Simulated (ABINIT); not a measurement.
# Positron calculation of LaN (part 1 of 2)

The run: positron calculation of LaN (P4/nmm, 4 atoms in the cell). Method and program: Kohn-Sham DFT of a periodic cell, PBEsol, JTH PAW PBE v2.0, no spin polarisation (ABINIT 10.8.3).

The structure derives from a Materials Project entry.

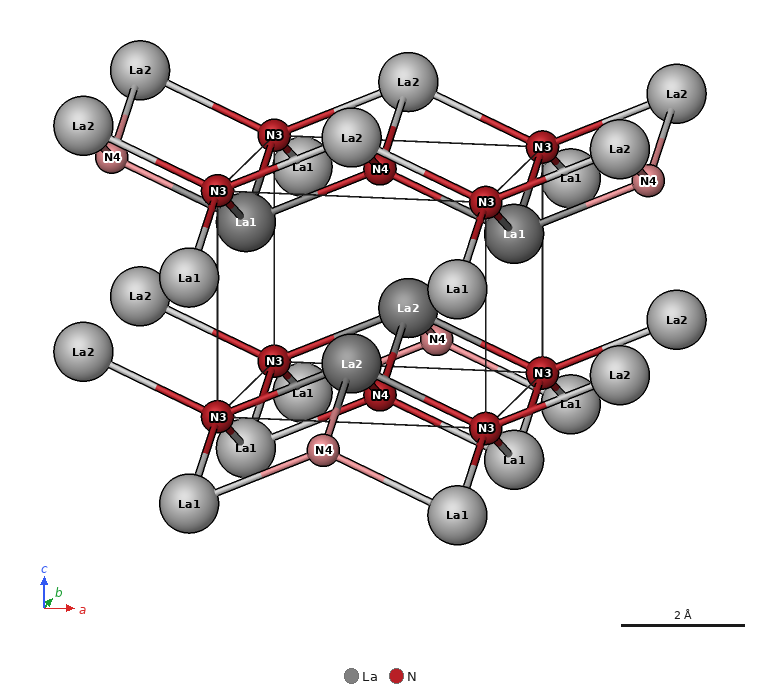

Fig. 1: The input geometry (ball-and-stick view of the cell of the calculation, seen slightly off an axis; neighbours outside the cell are drawn fainter; atoms are numbered from 1 in the order of the input).

The input:
```
ndtset 2

pp_dirpath "./"
pseudos "La.GGA_PBE-JTH.xml, N.GGA_PBE-JTH.xml"

acell 3*1.0
rprim
     8.4253155808     0.0000000000     0.0000000000
     0.0000000000     8.4253155808     0.0000000000
     0.0000000000     0.0000000000     7.0980173042
ntypat 2
znucl 57 7
natom 4
typat 1 1 2 2
xred
            0.0            1/2   0.7385100000
            1/2            0.0   0.2614900000
            0.0            0.0            0.0
            1/2            1/2            0.0

ecut 22.0
pawecutdg 44.0

ixc -116133

nstep 80

iomode 3
prteig 0
prtebands 0
prtwf 0

kptopt1 1
ngkpt1 4 4 5
nshiftk1 1
shiftk1 0.0 0.0 0.0
nband1 23
occopt1 3
tsmear1 0.05 eV
tolvrs1 1.0e-10
prtden1 1

positron2 1
ixcpositron2 3
getden2 1
kptopt2 0
nkpt2 1
kpt2 0.0 0.0 0.0
nband2 1
occopt2 2
occ2 1.0
posocc2 1.0
toldfe2 1.0e-7
nline2 10
nnsclo2 2
optforces2 0
optstress2 0
prtden2 0
```

Run on 1 thread of Arm Neoverse V1, 24 GiB of memory available, shared host.

Command:
```bash
abinit run.abi > log 2>&1
```

Output:
```
.Version 10.8.3 of ABINIT
 DATASET    1 : space group P4/n m m (#129); Bravais tP (primitive tetrag.)
================================================================================
 Values of the parameters that define the memory need for DATASET  1.
     intxc =       0    ionmov =       0      iscf =      17    lmnmax =      32
     lnmax =       8     mgfft =      36  mpssoang =       4    mqgrid =    3001
     natom =       4  nloc_mem =       2    nspden =       1   nspinor =       1
    nsppol =       1      nsym =      16    n1xccc =       1    ntypat =       2
    occopt =       3   xclevel =       2
       mpw =        2508          nfft =       38880          nkpt =          18
 PAW method is used; the additional fine FFT grid is defined by:
   mgfftf=        54    nfftf =    131220
================================================================================
================================================================================

 DATASET    2 : space group P4/n m m (#129); Bravais tP (primitive tetrag.)
================================================================================
 Values of the parameters that define the memory need for DATASET  2.
     intxc =       0    ionmov =       0      iscf =      17    lmnmax =      32
     lnmax =       8     mgfft =      36  mpssoang =       4    mqgrid =    3001
     natom =       4  nloc_mem =       2    nspden =       1   nspinor =       1
    nsppol =       1      nsym =      16    n1xccc =       1    ntypat =       2
    occopt =       2   xclevel =       2
       mpw =        1248          nfft =       38880          nkpt =           1
 PAW method is used; the additional fine FFT grid is defined by:
   mgfftf=        54    nfftf =    131220
================================================================================
================================================================================

--------------------------------------------------------------------------------
------------- Echo of variables that govern the present computation ------------
--------------------------------------------------------------------------------
 -outvars: echo values of preprocessed input variables --------
            acell      1.0000000000E+00  1.0000000000E+00  1.0000000000E+00 Bohr
              amu      1.38905500E+02  1.40067400E+01
             ecut      2.20000000E+01 Hartree
           getden1          0
           getden2          1
              ixc     -116133
      ixcpositron1          1
      ixcpositron2          3
           jdtset        1    2
           kptopt1          1
           kptopt2          0
         kptrlatt        4    0    0      0    4    0      0    0    5
          kptrlen1     3.37012623E+01
          kptrlen2     3.00000000E+01
            natom           4
            nband1         23
            nband2          1
           ndtset           2
            ngfft          36      36      30
          ngfftdg          54      54      45
             nkpt1         18
             nkpt2          1
            nline1          4
            nline2         10
           nnsclo1          0
           nnsclo2          2
            nstep          80
             nsym          16
           ntypat           2
           occopt1          3
           occopt2          2
        optforces1          2
        optforces2          0
        optstress1          1
        optstress2          0
        pawecutdg      4.40000000E+01 Hartree
         positron1          0
         positron2          1
           prtden1          1
           prtden2          0
        prtebands           0
           prteig           0
            prtwf           0
            rprim      8.4253155808E+00  0.0000000000E+00  0.0000000000E+00
                       0.0000000000E+00  8.4253155808E+00  0.0000000000E+00
                       0.0000000000E+00  0.0000000000E+00  7.0980173042E+00
           shiftk1     0.00000000E+00  0.00000000E+00  0.00000000E+00
           shiftk2     5.00000000E-01  5.00000000E-01  5.00000000E-01
          spgroup         129
           toldfe1     0.00000000E+00 Hartree
           toldfe2     1.00000000E-07 Hartree
           tolvrs1     1.00000000E-10
           tolvrs2     0.00000000E+00
           tsmear1     1.83746611E-03 Hartree
           tsmear2     1.00000000E-02 Hartree
            typat      1  1  2  2
           useylm           1
           xangst      0.0000000000E+00  2.2292424985E+00  2.7739240557E+00
                       2.2292424985E+00  0.0000000000E+00  9.8218494174E-01
                       0.0000000000E+00  0.0000000000E+00  0.0000000000E+00
                       2.2292424985E+00  2.2292424985E+00  0.0000000000E+00
            xcart      0.0000000000E+00  4.2126577904E+00  5.2419567593E+00
                       4.2126577904E+00  0.0000000000E+00  1.8560605449E+00
                       0.0000000000E+00  0.0000000000E+00  0.0000000000E+00
                       4.2126577904E+00  4.2126577904E+00  0.0000000000E+00
             xred      0.0000000000E+00  5.0000000000E-01  7.3851000000E-01
                       5.0000000000E-01  0.0000000000E+00  2.6149000000E-01
                       0.0000000000E+00  0.0000000000E+00  0.0000000000E+00
                       5.0000000000E-01  5.0000000000E-01  0.0000000000E+00
            znucl       57.00000    7.00000

================================================================================

 chkinp: Checking input parameters for consistency, jdtset=   1.

 chkinp: Checking input parameters for consistency, jdtset=   2.

================================================================================
== DATASET  1 ==================================================================

--- !DatasetInfo
iteration_state: {dtset: 1, }
dimensions: {natom: 4, nkpt: 18, mband: 23, nsppol: 1, nspinor: 1, nspden: 1, mpw: 2508, }
cutoff_energies: {ecut:  22.0, pawecutdg:  44.0, }
electrons: {nelect:   3.20000000E+01, charge:   0.00000000E+00, occopt:   3.00000000E+00, tsmear:   1.83746611E-03, }
meta: {optdriver: 0, ionmov: 0, optcell: 0, iscf: 17, paral_kgb: 0, }
...

 Real(R)+Recip(G) space primitive vectors, cartesian coordinates (Bohr,Bohr^-1):
 R(1)=  8.4253156  0.0000000  0.0000000  G(1)=  0.1186899  0.0000000  0.0000000
 R(2)=  0.0000000  8.4253156  0.0000000  G(2)=  0.0000000  0.1186899  0.0000000
 R(3)=  0.0000000  0.0000000  7.0980173  G(3)=  0.0000000  0.0000000  0.1408844
 Unit cell volume ucvol=  5.0385945E+02 bohr^3
 Angles (23,13,12)=  9.00000000E+01  9.00000000E+01  9.00000000E+01 degrees

 Coarse grid specifications (used for wave-functions):

 getcut: wavevector=  0.0000  0.0000  0.0000  ngfft=  36  36  30
         ecut(hartree)=     22.000   => boxcut(ratio)=   2.00174

 Fine grid specifications (used for densities):

 getcut: wavevector=  0.0000  0.0000  0.0000  ngfft=  54  54  45
         ecut(hartree)=     44.000   => boxcut(ratio)=   2.07598

--- Pseudopotential description ------------------------------------------------
- pspini: atom type   1  psp file is ./La.GGA_PBE-JTH.xml
 Pseudopotential format is: paw10
 basis_size (lnmax)=  8 (lmn_size= 32), orbitals=   0   0   1   1   2   2   3   3
 Spheres core radius: rc_sph= 2.51647158
 Shapefunction is SIN type: shapef(r)=[sin(pi*r/rshp)/(pi*r/rshp)]**2
 Radius for shape functions =  1.95079210
 Compensation charge density is not taken into account in XC energy/potential

- pspini: atom type   2  psp file is ./N.GGA_PBE-JTH.xml
 Pseudopotential format is: paw10
 basis_size (lnmax)=  4 (lmn_size=  8), orbitals=   0   0   1   1
 Spheres core radius: rc_sph= 1.20497474
 Shapefunction is SIN type: shapef(r)=[sin(pi*r/rshp)/(pi*r/rshp)]**2
 Radius for shape functions =  1.00243812
 Compensation charge density is not taken into account in XC energy/potential

   4.26516201E+03                                ecore*ucvol(ha*bohr**3)
--------------------------------------------------------------------------------

================================================================================

--- !BeginCycle
iteration_state: {dtset: 1, }
solver: {iscf: 17, nstep: 80, nline: 4, wfoptalg: 10, }
tolerances: {tolvrs: 1.00E-10, }
...

     iter   Etot(hartree)      deltaE(h)  residm     nres2
 ETOT  1  -84.060921217227    -8.406E+01 4.153E-01 1.956E+01
 ETOT  2  -84.218756972958    -1.578E-01 1.204E-02 3.794E+00
 ETOT  3  -84.214976611612     3.780E-03 1.236E-02 5.777E-01
 ETOT  4  -84.214379645096     5.970E-04 1.660E-03 5.347E-01
 ETOT  5  -84.213417223540     9.624E-04 1.335E-03 1.055E-01
 ETOT  6  -84.213228560362     1.887E-04 6.081E-04 4.831E-03
 ETOT  7  -84.213241759368    -1.320E-05 1.171E-03 1.477E-04
 ETOT  8  -84.213242237782    -4.784E-07 6.722E-04 1.892E-04
 ETOT  9  -84.213241792606     4.452E-07 3.211E-04 5.344E-06
 ETOT 10  -84.213241803407    -1.080E-08 1.682E-04 3.464E-07
 ETOT 11  -84.213241802637     7.705E-10 1.658E-04 1.280E-08
 ETOT 12  -84.213241802779    -1.423E-10 9.616E-05 5.317E-08
 ETOT 13  -84.213241802658     1.212E-10 9.575E-05 3.501E-10
 ETOT 14  -84.213241802661    -3.496E-12 5.210E-05 1.377E-10
 ETOT 15  -84.213241802661     1.421E-13 4.725E-05 9.824E-12

 At SCF step   15       nres2   =  9.82E-12 < tolvrs=  1.00E-10 =>converged.

 Cartesian components of stress tensor (hartree/bohr^3)
  sigma(1 1)=  1.58826976E-04  sigma(3 2)=  0.00000000E+00
  sigma(2 2)=  1.58826976E-04  sigma(3 1)=  0.00000000E+00
  sigma(3 3)=  1.28026400E-04  sigma(2 1)=  0.00000000E+00

--- !ResultsGS
iteration_state: {dtset: 1, }
comment   : Summary of ground state results
lattice_vectors:
- [  8.4253156,   0.0000000,   0.0000000, ]
- [  0.0000000,   8.4253156,   0.0000000, ]
- [  0.0000000,   0.0000000,   7.0980173, ]
lattice_lengths: [   8.42532,    8.42532,    7.09802, ]
lattice_angles: [ 90.000,  90.000,  90.000, ] # degrees, (23, 13, 12)
lattice_volume:   5.0385945E+02
convergence: {deltae:  1.421E-13, res2:  9.824E-12, residm:  4.725E-05, diffor: null, }
etotal    :  -8.42132418E+01
entropy   :   0.00000000E+00
fermie    :   1.99200728E-01
cartesian_stress_tensor: # hartree/bohr^3
- [  1.58826976E-04,   0.00000000E+00,   0.00000000E+00, ]
- [  0.00000000E+00,   1.58826976E-04,   0.00000000E+00, ]
- [  0.00000000E+00,   0.00000000E+00,   1.28026400E-04, ]
pressure_GPa:  -4.3708E+00
xred      :
- [  0.0000E+00,   5.0000E-01,   7.3851E-01, La]
- [  5.0000E-01,   0.0000E+00,   2.6149E-01, La]
- [  0.0000E+00,   0.0000E+00,   0.0000E+00,  N]
- [  5.0000E-01,   5.0000E-01,   0.0000E+00,  N]
cartesian_forces: # hartree/bohr
- [ -0.00000000E+00,  -1.87259669E-31,   1.22726830E-03, ]
- [ -0.00000000E+00,   1.87259669E-31,  -1.22726830E-03, ]
- [ -3.74519339E-31,   3.74519339E-31,  -9.44674746E-31, ]
- [  3.74519339E-31,  -3.74519339E-31,   1.05581295E-30, ]
force_length_stats: {min:   1.08302347E-30, max:   1.22726830E-03, mean:   6.13634148E-04, }
...

 Integrated electronic density in atomic spheres:
 ------------------------------------------------
 Atom  Sphere_radius  Integrated_density
    1        2.51647          8.04895166
    2        2.51647          8.04895166
    3        1.20497          2.49715769
    4        1.20497          2.49715769

================================================================================

 ----iterations are completed or convergence reached----

 Mean square residual over all n,k,spin=   39.900E-08; max=  47.255E-06
 reduced coordinates (array xred) for    4 atoms
       0.000000000000      0.500000000000      0.738510000000
       0.500000000000      0.000000000000      0.261490000000
       0.000000000000      0.000000000000      0.000000000000
       0.500000000000      0.500000000000      0.000000000000
 rms dE/dt=  3.5563E-03; max dE/dt=  8.7112E-03; dE/dt below (all hartree)
    1       0.000000000000      0.000000000000     -0.008711171608
    2       0.000000000000     -0.000000000000      0.008711171608
    3       0.000000000000     -0.000000000000      0.000000000000
    4      -0.000000000000      0.000000000000     -0.000000000000

 cartesian coordinates (angstrom) at end:
    1      0.00000000000000     2.22924249850032     2.77392405569173
    2      2.22924249850032     0.00000000000000     0.98218494173787
    3      0.00000000000000     0.00000000000000     0.00000000000000
    4      2.22924249850032     2.22924249850032     0.00000000000000
```
